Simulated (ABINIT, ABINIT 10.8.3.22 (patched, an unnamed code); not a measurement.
# Quasiparticle gap of GaP (F-43m) in ABINIT

Wanted: ground state, empty states, screening and self-energy for GaP (F-43m).

Method: PBE and many-body steps on it, plane waves, in ABINIT 10.8.3.22 (patched build).

**Experimental background.**

- Gap 2.25 ± 0.04 eV: optical gap from Tauc plot (fundamental, indirect); spectroscopic ellipsometry, Tauc-Lorentz fit and Tauc plot; 300 K; film (GaP layer on Si reference sample) on Si (“Assessment of GaPSb/Si tandem material association properties for photoelectrochemical cells”, 2020, arxiv:2002.02774).

Report form: the programs' logs are mostly left out.

### 1. The starting structure

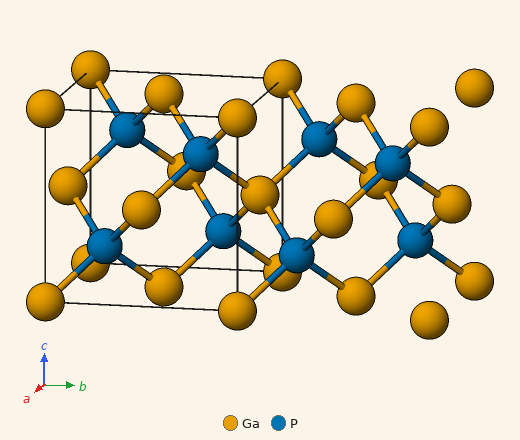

The starting structure, seen slightly off an axis (gallium orange, phosphorus blue). 1×2×1 cells are drawn. This picture shows the conventional cell, with its axes. Bonds to atoms that aren't drawn are left out. Some periodic images of atoms are drawn too.

The cell and positions come from the Crystallography Open Database and are kept as given unless a step says otherwise.

### 2. Ground state

This step: ABINIT 10.8.3.22 (patched build); DFT, PBE, plane waves, norm-conserving pseudopotentials.

The ground-state density comes first.

File run.abi:

```
acell 3*1.0 Angstrom
rprim 
  0.000000000000 2.725250000000 2.725250000000
  2.725250000000 0.000000000000 2.725250000000
  2.725250000000 2.725250000000 0.000000000000
ntypat 2
znucl 31 15
natom 2
typat 1 2
xred 
  0.000000000000 0.000000000000 0.000000000000
  0.250000000000 0.250000000000 0.250000000000
pp_dirpath "pseudos"
pseudos "Ga.upf, P.upf"
ecut 36
ngkpt 6 6 6
nshiftk 1
shiftk 0 0 0
kptopt 1
chksymbreak 0
nband 14
occopt 1
tolvrs 1e-10
nstep 60
prtwf 0
optforces 0
optstress 0
indata_prefix "in"
outdata_prefix "out"
tmpdata_prefix "tmp"
```

Launch:

```bash
abinit run.abi > log
```

Run time: 17 s. Hardware: 1 MPI rank of Arm Neoverse V2, shared host; peak memory 0.08 GiB.

Numbers from this step:

```
total energy               : -2270.1818 eV
gap                        : 1.653 eV
k of the valence top       : 0, 0, 0
k of the conduction bottom : 0.5, 0.5, 0
least direct gap           : 1.817 eV
```

The gap is indirect, with the least direct gap 0.16 eV higher.

### 3. Bands along the symmetry lines

Levels along a band path, at the cheap level, show where the edges lie and whether the meshes to come will hold them.

File run.abi:

```
acell 3*1.0 Angstrom
rprim 
  0.000000000000 2.725250000000 2.725250000000
  2.725250000000 0.000000000000 2.725250000000
  2.725250000000 2.725250000000 0.000000000000
ntypat 2
znucl 31 15
natom 2
typat 1 2
xred 
  0.000000000000 0.000000000000 0.000000000000
  0.250000000000 0.250000000000 0.250000000000
pp_dirpath "pseudos"
pseudos "Ga.upf, P.upf"
ecut 36
iscf -2
irdden 1
kptopt 0
nkpt 50
kpt 
  0.00000000 0.00000000 0.00000000
  -0.06250000 -0.06250000 0.00000000
  -0.12500000 -0.12500000 0.00000000
  -0.18750000 -0.18750000 0.00000000
  -0.25000000 -0.25000000 0.00000000
  -0.31250000 -0.31250000 0.00000000
  -0.37500000 -0.37500000 0.00000000
  -0.43750000 -0.43750000 0.00000000
  -0.50000000 -0.50000000 0.00000000
  -0.48437500 -0.48437500 0.03125000
  -0.46875000 -0.46875000 0.06250000
  -0.45312500 -0.45312500 0.09375000
  -0.43750000 -0.43750000 0.12500000
  -0.42187500 -0.42187500 0.15625000
  -0.40625000 -0.40625000 0.18750000
  -0.39062500 -0.39062500 0.21875000
  -0.37500000 -0.37500000 0.25000000
  -0.37500000 0.00000000 0.37500000
  -0.32812500 0.00000000 0.32812500
  -0.28125000 0.00000000 0.28125000
  -0.23437500 0.00000000 0.23437500
  -0.18750000 0.00000000 0.18750000
  -0.14062500 0.00000000 0.14062500
  -0.09375000 0.00000000 0.09375000
  -0.04687500 0.00000000 0.04687500
  0.00000000 0.00000000 0.00000000
  0.00000000 0.00000000 0.06250000
  0.00000000 0.00000000 0.12500000
  0.00000000 0.00000000 0.18750000
  0.00000000 0.00000000 0.25000000
  0.00000000 0.00000000 0.31250000
  0.00000000 0.00000000 0.37500000
  0.00000000 0.00000000 0.43750000
  -0.00000000 -0.00000000 0.50000000
  -0.06250000 -0.03125000 0.46875000
  -0.12500000 -0.06250000 0.43750000
  -0.18750000 -0.09375000 0.40625000
  -0.25000000 -0.12500000 0.37500000
  -0.31250000 -0.15625000 0.34375000
  -0.37500000 -0.18750000 0.31250000
  -0.43750000 -0.21875000 0.28125000
  -0.50000000 -0.25000000 0.25000000
  -0.50000000 -0.28125000 0.21875000
  -0.50000000 -0.31250000 0.18750000
  -0.50000000 -0.34375000 0.15625000
  -0.50000000 -0.37500000 0.12500000
  -0.50000000 -0.40625000 0.09375000
  -0.50000000 -0.43750000 0.06250000
  -0.50000000 -0.46875000 0.03125000
  -0.50000000 -0.50000000 0.00000000
istwfk *1
nband 16
nbdbuf 2
tolwfr 1e-08
nstep 40
prtwf 0
prtvol 0
indata_prefix "in"
outdata_prefix "out"
tmpdata_prefix "tmp"
```

Launch:

```bash
abinit run.abi > log
```

The job ended after 31 s (1 MPI rank; peak memory 0.09 GiB).

This step gave:

```
gap                        : 1.593 eV
k of the valence top       : 0, 0, 0
k of the conduction bottom : -0.4375, -0.4375, 0
least direct gap           : 1.817 eV
```

The gap is 1.593 eV, −0.060 eV from the run before at this level.

The electronic bands at the labelled points (eV, zero at the top of the highest filled band):

| point | band 6 | band 7 | band 8 | band 9 | band 10 | band 11 | band 12 | band 13 |
| --- | --- | --- | --- | --- | --- | --- | --- | --- |
| Γ | -12.49 | 0.00 | 0.00 | 0.00 | 1.82 | 3.89 | 3.89 | 3.89 |
| X | -9.53 | -6.75 | -2.68 | -2.68 | 1.65 | 1.82 | 10.57 | 10.57 |
| U | -9.57 | -6.55 | -3.94 | -2.25 | 2.19 | 4.80 | 8.23 | 8.26 |
| jump to K | -9.57 | -6.55 | -3.94 | -2.25 | 2.19 | 4.80 | 8.23 | 8.26 |
| Γ | -12.49 | 0.00 | 0.00 | 0.00 | 1.82 | 3.89 | 3.89 | 3.89 |
| L | -10.43 | -6.63 | -1.12 | -1.12 | 1.67 | 4.72 | 4.72 | 8.29 |
| W | -9.44 | -6.55 | -3.58 | -3.42 | 4.70 | 4.86 | 6.10 | 6.15 |
| X | -9.53 | -6.75 | -2.68 | -2.68 | 1.65 | 1.82 | 10.57 | 10.57 |

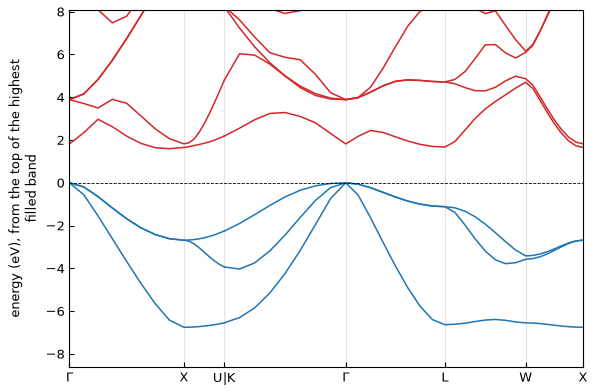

Electronic bands along the path; lines of filled and empty bands in two colours.

### 4. Empty states on the mesh, 4×4×4 mesh, 40 bands

The sums over transitions need many empty states on a uniform mesh; this step solves for them.

File run.abi:

```
acell 3*1.0 Angstrom
rprim 
  0.000000000000 2.725250000000 2.725250000000
  2.725250000000 0.000000000000 2.725250000000
  2.725250000000 2.725250000000 0.000000000000
ntypat 2
znucl 31 15
natom 2
typat 1 2
xred 
  0.000000000000 0.000000000000 0.000000000000
  0.250000000000 0.250000000000 0.250000000000
pp_dirpath "pseudos"
pseudos "Ga.upf, P.upf"
ecut 36
ngkpt 4 4 4
nshiftk 1
shiftk 0 0 0
kptopt 1
chksymbreak 0
iscf -2
irdden 1
istwfk *1
nband 40
nbdbuf 4
tolwfr 1e-09
nstep 60
prtvol 0
indata_prefix "in"
outdata_prefix "out"
tmpdata_prefix "tmp"
```

Launch:

```bash
abinit run.abi > log
```

The job ended after 15 s (1 MPI rank; peak memory 0.07 GiB).

This step gave:

```
gap                                                           : 1.653 eV
k of the valence top                                          : 0, 0, 0
k of the conduction bottom                                    : 0.5, 0.5, 0
least direct gap                                              : 1.817 eV
k points computed                                             : 8
lowest point of the top converged band, above the valence top : 36.05 eV
```

On this mesh the gap is 1.653 eV.

### 5. Screening, 4×4×4 mesh, 36 bands, screening to 98 eV

The RPA dielectric matrix is built and inverted for each q.

This step: RPA screening on PBE, plane waves, norm-conserving pseudopotentials.

run.abi, as its differences from that of step 4:

```diff
@@ -20,10 +20,11 @@
 chksymbreak 0
-iscf -2
-irdden 1
 istwfk *1
-nband 40
-nbdbuf 4
-tolwfr 1e-09
-nstep 60
-prtvol 0
+occopt 1
+irdwfk 1
+optdriver 3
+nband 36
+ecuteps 3.6
+inclvkb 2
+awtr 1
+symchi 1
 indata_prefix "in"
```

Launch:

```bash
abinit run.abi > log
```

Run time: 9.8 s. Hardware: 1 MPI rank; peak memory 0.15 GiB.

This step gave:

```yaml
eps_infinity_with_local_fields_on_this_mesh_along_the_program_s_q_direction: 17.95
the_same_without_local_fields: 19.54
plasma_frequency: 24.76 eV
plane_waves_in_the_screening_matrix: 89
```

Local fields lower ε∞ by 8 %. On a Γ-centred mesh this coarse the value itself is usually too large, while a short band sum pulls it down.

### 6. Self-energy, 4×4×4 mesh, 36 bands, screening to 98 eV

The self-energy is evaluated for the states that the input lists, and the levels follow from it, in one-shot runs by the linearised quasiparticle equation.

This step: G0W0 on PBE, plane waves, norm-conserving pseudopotentials.

run.abi, as its differences from that of step 5:

```diff
@@ -23,8 +23,17 @@
 irdwfk 1
-optdriver 3
+optdriver 4
 nband 36
+gwcalctyp 0
+ecutsigx 36
+symsigma 1
+nkptgw 2
+kptgw 
+  0.0000000000 0.0000000000 0.0000000000
+  0.5000000000 0.5000000000 0.0000000000
+bdgw 
+  7 13
+  8 11
 ecuteps 3.6
-inclvkb 2
-awtr 1
-symchi 1
+irdscr 1
+ppmodel 1
 indata_prefix "in"
```

Launch:

```bash
abinit run.abi > log
```

It took 4 s on 1 MPI rank; peak memory 0.18 GiB.

This step gave:

```yaml
g0w0_gap_on_the_points_computed: 1.981 eV
starting_gap_on_the_mesh: 1.653 eV
k_of_the_valence_top: 0, 0, 0
k_of_the_conduction_bottom: 0.5, 0.5, 0
z_at_the_valence_top: 0.783
z_at_the_conduction_bottom: 0.808
least_direct_g0w0_gap_on_the_computed_points: 2.378 eV
```

The gap on the mesh goes from 1.65 eV to 1.98 eV, a correction of +0.33 eV.

Limits: finite bands, cutoff and mesh; exchange with frozen shells missing; no spin-orbit coupling; coarse k mesh. v1 is the top filled band, c1 the lowest empty one. Levels before and after the correction, in eV, zero at the valence-band top of each column:

|  | conduction bottom | valence top |
| --- | --- | --- |
| Kohn-Sham | 1.65 | 0.00 |
| G0W0 | 1.98 | 0.00 |

|  | level | energy (eV) |
| --- | --- | --- |
| Kohn-Sham | Γ v3-v1 | 0.000 |
| Kohn-Sham | Γ c1 | 1.817 |
| Kohn-Sham | Γ c2-c4 | 3.887 |
| Kohn-Sham | (0.5 0.5 0) v2-v1 | -2.683 |
| Kohn-Sham | (0.5 0.5 0) c1 | 1.653 |
| Kohn-Sham | (0.5 0.5 0) c2 | 1.822 |
| G0W0 | Γ v3-v1 | 0.000 |
| G0W0 | Γ c1 | 2.378 |
| G0W0 | Γ c2-c4 | 4.274 |
| G0W0 | (0.5 0.5 0) v2-v1 | -3.107 |
| G0W0 | (0.5 0.5 0) c1 | 1.981 |
| G0W0 | (0.5 0.5 0) c2 | 2.322 |

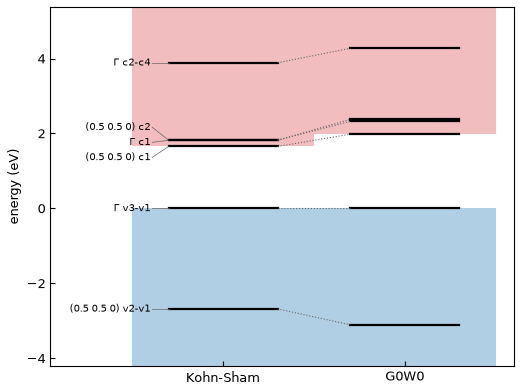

Levels before and after the correction. Shaded: valence and conduction bands.

### 7. Where the time went

Times are wall times on 1 MPI rank of Arm Neoverse V2, shared host, good to a factor of about two.

| step | time | share | memory (GiB) |
| --- | --- | --- | --- |
| ground state | 17 s | 23 % | 0.08 |
| bands along the symmetry lines | 31 s | 40 % | 0.09 |
| empty states on the mesh | 15 s | 20 % | 0.07 |
| screening | 9.8 s | 13 % | 0.15 |
| self-energy | 4 s | 5 % | 0.18 |

### 8. What came out

```yaml
pbe_gap: 1.59 eV, indirect
g0w0_gap_on_the_mesh: 1.98 eV
g0w0_gap_over_the_zone_rigid_shift: 1.92 eV
gw_settings: 4×4×4 mesh, 36 bands, screening to 98 eV, Godby-Needs plasmon pole
known_limits: not at the basis limit; exchange with frozen shells missing; no spin-orbit coupling; coarse k mesh
```

In words: G0W0 moves the gap on the mesh from 1.65 eV to 1.98 eV (+0.33 eV), with Z of 0.78 and 0.81 at the edges. The mesh misses the band edges by 0.06 eV in all; a rigid shift gives 1.92 eV for the zone. Local fields lower the RPA ε∞ on this mesh from 19.54 to 17.95; a Γ-centred mesh this coarse tends to raise both, most where the direct gap is narrow, while a short band sum lowers them. Only 2 of the mesh's irreducible points were corrected, so a valley elsewhere could overtake. The dearest step here is «bands along the symmetry lines». Against experiment, by G0W0@PBE: the gap of 1.92 eV lies −0.33 eV from the measured 2.25 ± 0.04 eV (indirect, 300 K, on Si, 2020). The calculation has static nuclei and no excitons; a measured gap holds zero-point and thermal motion, which mostly lowers it. Bands and cutoff are finite, so the gap is not at the basis limit. The miss can reach some tenths of an eV and take either sign; the mesh is an error of its own. In the G0W0 run levels were corrected at 2 k points alone, so a gap called «on the mesh» is the least over those, and an edge elsewhere would be missed. A denser mesh or path gives a starting gap of 1.59 eV: the GW mesh misses a band edge, so its gaps are not the fundamental one. The 4×4×4 mesh is coarse for this cell, which bears on the long-range parts of exchange and screening. The norm-conserving file of at least one element keeps a d shell over frozen s and p shells of the same row. Exchange with those shells is missing from the self-energy, an error of 0.3 to 0.9 eV in cases checked, whose sign depends on which edge lies on those atoms. The many-body steps are scalar-relativistic: spin-orbit coupling is not in them.

[Paths, hosts, dates, memory and timing lines, banners, echoed tables and standing remarks are left out of the program output.]

[Logs are printed without paths, hosts, clocks, repeated set-up lines and the standing remarks that a program may print on its own settings, such as how far it seeks lower states.]

[Runs of the session that timed out or met a known fault of the program may be left out.]

[Hosts, paths, dates, database ids (printed as entryN), source tags and the programs' standing remarks are cut or masked in the printed files.]

[G0W0 gaps are taken among the corrected bands and points alone; a level outside them can change the order at an edge.]

[Where the unnamed code stands beside ABINIT at settings called matched, ABINIT's density can come from a denser mesh and the files from another edition; pairs whose starting gaps differed by over 0.03 eV were left out, so agreement reads better than it is.]
